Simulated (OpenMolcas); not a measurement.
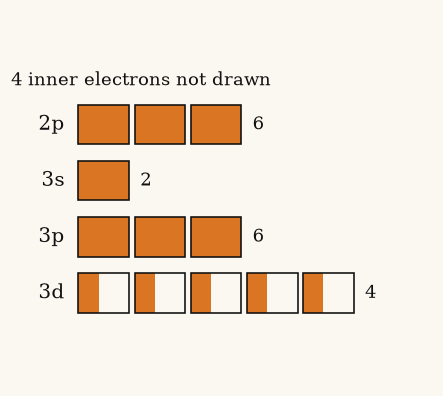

The outer shells of the leading configuration of the lowest level: a box for each of the 2l + 1 orbitals, shaded by the share of the shell that is filled, with the electron count at the right.

**Multiconfigurational calculation for Cr²⁺ (part 1 of 2)**

- system: Cr²⁺, among 6 point charges of −2 e at 1.78 Å, trigonal antiprism (D3d), axial distortion 1.18, whose field is part of the energies.
- method: state-averaged CASSCF, active space 4 electrons in the shell 3d, basis ANO-RCC-VDZP, DKH2 scalar Hamiltonian, spin-orbit coupling by RASSI with atomic mean-field integrals (OpenMolcas)

Input:
```
&GATEWAY
Coord
1

Cr 0.0 0.0 0.0
Basis=ANO-RCC-VDZP
Group=XYZ
NoMove
AngMom=0.0 0.0 0.0
AMFI
XField
3 Angstrom 0
0.000000 1.607777 0.763841 -2.000000
1.392376 -0.803889 0.763841 -2.000000
1.392376 0.803889 -0.763841 -2.000000
&SEWARD
&RASSCF
FileOrb=start.orb
Symmetry=1
Spin=5
nActEl=4 0 0
Inactive=3 6
Ras2=5 0
CIRoot=5 5 1
SDav=5
CIMx=300
Iter=120 100
PrWF=0.3
OrbListing=Nothing
MaxOrb=0
SupSym
1
10 4 5 6 7 8 11 12 13 14 15
0
>>> COPY $Project.JobIph JOB001
&RASSCF
FileOrb=start.orb
Symmetry=1
Spin=3
nActEl=4 0 0
Inactive=3 6
Ras2=5 0
CIRoot=45 45 1
SDav=45
CIMx=300
Iter=120 100
PrWF=0.3
OrbListing=Nothing
MaxOrb=0
SupSym
1
10 4 5 6 7 8 11 12 13 14 15
0
>>> COPY $Project.JobIph JOB002
&RASSCF
FileOrb=start.orb
Symmetry=1
Spin=1
nActEl=4 0 0
Inactive=3 6
Ras2=5 0
CIRoot=50 50 1
SDav=50
CIMx=300
Iter=120 100
PrWF=0.3
OrbListing=Nothing
MaxOrb=0
SupSym
1
10 4 5 6 7 8 11 12 13 14 15
0
>>> COPY $Project.JobIph JOB003
&RASSI
NrOfJobIphs=3 5 45 50
1 2 3 4 5
1 2 3 4 5 6 7 8 9 10 11 12 13 14 15 16 17 18 19 20 21 22 23 24 25 26 27
28 29 30 31 32 33 34 35 36 37 38 39 40 41 42 43 44 45
1 2 3 4 5 6 7 8 9 10 11 12 13 14 15 16 17 18 19 20 21 22 23 24 25 26 27
28 29 30 31 32 33 34 35 36 37 38 39 40 41 42 43 44 45 46 47 48 49 50
IphNames
JOB001
JOB002
JOB003
EJob
SpinOrbit
DIPRint=1.0
SOCoupling=1000.0
Subsets=2
Property=9
'ANGMOM' 1 'ANGMOM' 2 'ANGMOM' 3 'MLTPL  1' 1 'MLTPL  1' 2 'MLTPL  1' 3
'AMFI' 1 'AMFI' 2 'AMFI' 3
SOProperty=3
'ANGMOM' 1 'ANGMOM' 2 'ANGMOM' 3
```

The file start.orb holds starting orbitals from an earlier step. A driver script formed the levels outside the program, from RASSI's spin-orbit matrix and the active-space energies, averaged over the components of each term or state.

Hardware: 1 thread of Intel Xeon (Sapphire Rapids), 256 GiB of memory available, shared host.

Run as:
```bash
OMP_NUM_THREADS=1 MOLCAS_MEM=1689 MOLCAS_PROJECT=a pymolcas a.inp > a.log  # once for each step of the input, in one work folder
```

Log (extracts):
```
--- SEWARD ---
Basis set label: CR.ANO-RCC...5S4P2D1F.

      Electronic valence basis set:
      ------------------
      Associated Effective Charge  24.000000 au
      Associated Actual Charge     24.000000 au
      Nuclear Model: Point charge

      Shell  nPrim  nBasis  Cartesian Spherical Contaminant
         s      21       5        X
         p      15       4        X
         d      10       2                 X
         f       6       1                 X
                  Relativistic Douglas-Kroll-Hess integrals:
                    - DKH order of Hamiltonian: 2
                    - DKH order of Properties : 0
                  Atomic mean-field integrals
--- RASSCF ---
Wave function specifications:
      -----------------------------

      Number of closed shell electrons          18
      Number of electrons in active shells       4
      Max number of holes in RAS1 space          0
      Max nr of electrons in RAS3 space          0
      Number of inactive orbitals                9
      Number of active orbitals                  5
      Number of secondary orbitals              20
      Spin quantum number                      2.0
      State symmetry                             1
Orbital specifications:
      -----------------------

      Symmetry species                           1   2
                                                ag  au
      Frozen orbitals                            0   0
      Inactive orbitals                          3   6
      Active orbitals                            5   0
      RAS1 orbitals                              0   0
      RAS2 orbitals                              5   0
      RAS3 orbitals                              0   0
      Secondary orbitals                         7  13
      Deleted orbitals                           0   0
      Number of basis functions                 15  19
      Number of CSFs                             5
      Number of root(s) required                 5
      Iter CI   SX   CI       RASSCF       Energy    max ROT     max BLB   max BLB  Level Ln srch  Step   QN
          iter iter root      energy       change     param      element    value   shift minimum  type update
 Nr of preliminary CI iterations:   1
      Total energies have been shifted. Add                -1000.00 au
        1   1    8    0   -55.97356844    0.00E+00  -1.39E-01*   5  11 2 -1.88E-01*  0.00   0.00    SX    NO
        2   1    8    0   -56.01540507   -4.18E-02*  1.07E-01*   6  12 2  1.68E-01*  0.00   0.00    SX    NO
        3   1    8    0   -56.02145193   -6.05E-03*  7.62E-02    5  11 2 -1.28E-01*  0.00   0.00    SX    NO
        4   1    8    0   -56.02809978   -6.65E-03* -6.45E-02    6  12 2  1.07E-01*  0.00   0.00    SX    NO
        5   1    8    0   -56.03039220   -2.29E-03* -2.68E-02    5  11 2 -8.91E-02*  0.00   0.53    LS   YES
        6   1    7    0   -56.03875186   -8.36E-03*  4.20E-03    5  11 2 -7.54E-03*  0.00   1.13    QN   YES
        7   1    6    0   -56.03886901   -1.17E-04* -7.31E-05    6  12 2  8.22E-04*  0.00   0.97    QN   YES
        8   1    4    0   -56.03886934   -3.31E-07* -2.04E-05    6  12 2  1.01E-04*  0.00   1.12    QN   YES
        9   1    4    0   -56.03886935   -7.84E-09  -3.31E-06    6   9 2 -3.31E-06   0.00   1.06    QN   YES
      Convergence after  9 iterations
       10   1    4    0   -56.03886935   -5.05E-11  -3.31E-06    5  11 2 -5.25E-07   0.00   1.06    QN   YES
      Natural orbitals and occupation numbers for root  1
      sym 1:   1.000000   1.000000   1.000000   1.000000   0.000000
      Natural orbitals and occupation numbers for root  2
      sym 1:  -0.000000   1.000000   1.000000   1.000000   1.000000
      Natural orbitals and occupation numbers for root  3
      sym 1:   1.000000  -0.000000   1.000000   1.000000   1.000000
::    RASSCF root number  1 Total energy:  -1056.08641838
::    RASSCF root number  2 Total energy:  -1056.08641835
::    RASSCF root number  3 Total energy:  -1056.01578657
::    RASSCF root number  4 Total energy:  -1056.01578652
::    RASSCF root number  5 Total energy:  -1055.98993695
--- RASSCF ---
Wave function specifications:
      -----------------------------

      Number of closed shell electrons          18
      Number of electrons in active shells       4
      Max number of holes in RAS1 space          0
      Max nr of electrons in RAS3 space          0
      Number of inactive orbitals                9
      Number of active orbitals                  5
      Number of secondary orbitals              20
      Spin quantum number                      1.0
      State symmetry                             1
Orbital specifications:
      -----------------------

      Symmetry species                           1   2
                                                ag  au
      Frozen orbitals                            0   0
      Inactive orbitals                          3   6
      Active orbitals                            5   0
      RAS1 orbitals                              0   0
      RAS2 orbitals                              5   0
      RAS3 orbitals                              0   0
      Secondary orbitals                         7  13
      Deleted orbitals                           0   0
      Number of basis functions                 15  19
      Number of CSFs                            45
      Number of root(s) required                45
      Iter CI   SX   CI       RASSCF       Energy    max ROT     max BLB   max BLB  Level Ln srch  Step   QN
          iter iter root      energy       change     param      element    value   shift minimum  type update
 Nr of preliminary CI iterations:   1
      Total energies have been shifted. Add                -1000.00 au
        1   1    6    0   -55.90595518    0.00E+00  -2.06E-02    4  11 1 -1.76E-02*  0.00   0.00    SX    NO
        2   1    7    0   -55.90674513   -7.90E-04*  1.48E-02    5  10 2 -2.69E-02*  0.00   0.00    SX    NO
        3   1    7    0   -55.90688812   -1.43E-04* -1.39E-02    6  11 2  1.96E-02*  0.00   0.00    SX    NO
        4   1    7    0   -55.90697334   -8.52E-05*  1.22E-02    5  10 2 -1.82E-02*  0.00   0.00    SX    NO
        5   1    7    0   -55.90705028   -7.69E-05* -5.60E-03    5  10 2  1.60E-02*  0.00   0.53    LS   YES
        6   1    6    0   -55.90731863   -2.68E-04*  1.25E-04    6  11 2  3.68E-04*  0.00   1.02    QN   YES
        7   1    4    0   -55.90731877   -1.39E-07* -2.16E-06    4   9 2  5.91E-06   0.00   1.01    QN   YES
        8   1    3    0   -55.90731877   -4.66E-11  -3.49E-07    4   9 2  1.35E-06   0.00   1.22    QN   YES
      Convergence after  8 iterations
        9   1    3    0   -55.90731877   -3.41E-12  -3.49E-07    4  12 2 -8.42E-08   0.00   1.22    QN   YES
      Natural orbitals and occupation numbers for root  1
      sym 1:   0.998015   0.036718   1.930535   0.036718   0.998015
      Natural orbitals and occupation numbers for root  2
      sym 1:   1.918235   0.022638   0.980095   0.062420   1.016612
      Natural orbitals and occupation numbers for root  3
      sym 1:   1.010804   0.048055   0.985823   0.036754   1.918565
::    RASSCF root number  1 Total energy:  -1056.05009185
::    RASSCF root number  2 Total energy:  -1056.03600740
::    RASSCF root number  3 Total energy:  -1056.03600738
::    RASSCF root number  4 Total energy:  -1056.01009873
::    RASSCF root number  5 Total energy:  -1056.00159318
::    RASSCF root number  6 Total energy:  -1056.00159317
::    RASSCF root number  7 Total energy:  -1055.99413176
::    RASSCF root number  8 Total energy:  -1055.99413176
::    RASSCF root number  9 Total energy:  -1055.98698830
::    RASSCF root number 10 Total energy:  -1055.98696522
::    RASSCF root number 11 Total energy:  -1055.98696520
::    RASSCF root number 12 Total energy:  -1055.98045757
::    RASSCF root number 13 Total energy:  -1055.97417336
::    RASSCF root number 14 Total energy:  -1055.96812508
::    RASSCF root number 15 Total energy:  -1055.96812508
::    RASSCF root number 16 Total energy:  -1055.95019096
::    RASSCF root number 17 Total energy:  -1055.94817550
::    RASSCF root number 18 Total energy:  -1055.94817546
::    RASSCF root number 19 Total energy:  -1055.94521743
::    RASSCF root number 20 Total energy:  -1055.93528326
::    RASSCF root number 21 Total energy:  -1055.93236726
::    RASSCF root number 22 Total energy:  -1055.93236724
::    RASSCF root number 23 Total energy:  -1055.91830572
::    RASSCF root number 24 Total energy:  -1055.91830570
::    RASSCF root number 25 Total energy:  -1055.90117131
::    RASSCF root number 26 Total energy:  -1055.90117127
::    RASSCF root number 27 Total energy:  -1055.89964492
::    RASSCF root number 28 Total energy:  -1055.89931266
::    RASSCF root number 29 Total energy:  -1055.89029607
::    RASSCF root number 30 Total energy:  -1055.89029604
--- RASSCF ---
Wave function specifications:
      -----------------------------

      Number of closed shell electrons          18
      Number of electrons in active shells       4
      Max number of holes in RAS1 space          0
      Max nr of electrons in RAS3 space          0
      Number of inactive orbitals                9
      Number of active orbitals                  5
      Number of secondary orbitals              20
      Spin quantum number                      0.0
      State symmetry                             1
Orbital specifications:
      -----------------------

      Symmetry species                           1   2
                                                ag  au
      Frozen orbitals                            0   0
      Inactive orbitals                          3   6
      Active orbitals                            5   0
      RAS1 orbitals                              0   0
      RAS2 orbitals                              5   0
      RAS3 orbitals                              0   0
      Secondary orbitals                         7  13
      Deleted orbitals                           0   0
      Number of basis functions                 15  19
      Number of CSFs                            50
      Number of root(s) required                50
      Iter CI   SX   CI       RASSCF       Energy    max ROT     max BLB   max BLB  Level Ln srch  Step   QN
          iter iter root      energy       change     param      element    value   shift minimum  type update
 Nr of preliminary CI iterations:   1
      Total energies have been shifted. Add                -1000.00 au
        1   1    6    0   -55.84221578    0.00E+00   8.83E-03    5  15 1  7.67E-03*  0.00   0.00    SX    NO
        2   1    7    0   -55.84240504   -1.89E-04* -6.40E-03    6  11 2 -1.32E-02*  0.00   0.00    SX    NO
        3   1    7    0   -55.84243573   -3.07E-05* -6.10E-03    6  11 2  9.78E-03*  0.00   0.00    SX    NO
        4   1    7    0   -55.84245550   -1.98E-05*  5.43E-03    6  11 2 -9.17E-03*  0.00   0.00    SX    NO
        5   1    7    0   -55.84247273   -1.72E-05* -2.54E-03    6  11 2  8.21E-03*  0.00   0.53    LS   YES
        6   1    5    0   -55.84254460   -7.19E-05*  3.22E-05    6  11 2  8.27E-05   0.00   1.01    QN   YES
        7   1    3    0   -55.84254461   -1.10E-08*  1.22E-06    3  10 1 -5.60E-06   0.00   1.02    QN   YES
        8   1    3    0   -55.84254461   -3.05E-11  -2.59E-07    3  10 1 -1.10E-06   0.00   1.19    QN   YES
      Convergence after  8 iterations
        9   1    3    0   -55.84254461   -6.82E-13  -2.59E-07    4   9 2  2.22E-08   0.00   1.19    QN   YES
      Natural orbitals and occupation numbers for root  1
      sym 1:   1.295047   0.078415   1.816789   0.046873   0.762877
      Natural orbitals and occupation numbers for root  2
      sym 1:   0.997428   0.034157   0.996918   0.081614   1.889883
      Natural orbitals and occupation numbers for root  3
      sym 1:   1.702475   0.054126   0.486813   0.054127   1.702459
::    RASSCF root number  1 Total energy:  -1055.99734724
::    RASSCF root number  2 Total energy:  -1055.99734721
::    RASSCF root number  3 Total energy:  -1055.99419074
::    RASSCF root number  4 Total energy:  -1055.99370093
::    RASSCF root number  5 Total energy:  -1055.99370091
::    RASSCF root number  6 Total energy:  -1055.96800941
::    RASSCF root number  7 Total energy:  -1055.95742536
::    RASSCF root number  8 Total energy:  -1055.95227261
::    RASSCF root number  9 Total energy:  -1055.95227260
::    RASSCF root number 10 Total energy:  -1055.95085656
::    RASSCF root number 11 Total energy:  -1055.94143477
::    RASSCF root number 12 Total energy:  -1055.94143476
::    RASSCF root number 13 Total energy:  -1055.93002149
::    RASSCF root number 14 Total energy:  -1055.93002145
::    RASSCF root number 15 Total energy:  -1055.92864545
::    RASSCF root number 16 Total energy:  -1055.89872551
::    RASSCF root number 17 Total energy:  -1055.89872549
::    RASSCF root number 18 Total energy:  -1055.89646111
::    RASSCF root number 19 Total energy:  -1055.88915299
::    RASSCF root number 20 Total energy:  -1055.88851718
::    RASSCF root number 21 Total energy:  -1055.88133861
::    RASSCF root number 22 Total energy:  -1055.88133859
::    RASSCF root number 23 Total energy:  -1055.87832566
::    RASSCF root number 24 Total energy:  -1055.87832566
::    RASSCF root number 25 Total energy:  -1055.86739291
::    RASSCF root number 26 Total energy:  -1055.86739290
::    RASSCF root number 27 Total energy:  -1055.86311272
::    RASSCF root number 28 Total energy:  -1055.84356775
::    RASSCF root number 29 Total energy:  -1055.84356775
::    RASSCF root number 30 Total energy:  -1055.84300682
```

(Continued in part 2.) Outcome of the run: converged.

Cost: the OpenMolcas run behind this took 38 s of wall time on one thread of Intel Xeon Platinum 8488C (Sapphire Rapids). The machine was shared with other jobs.
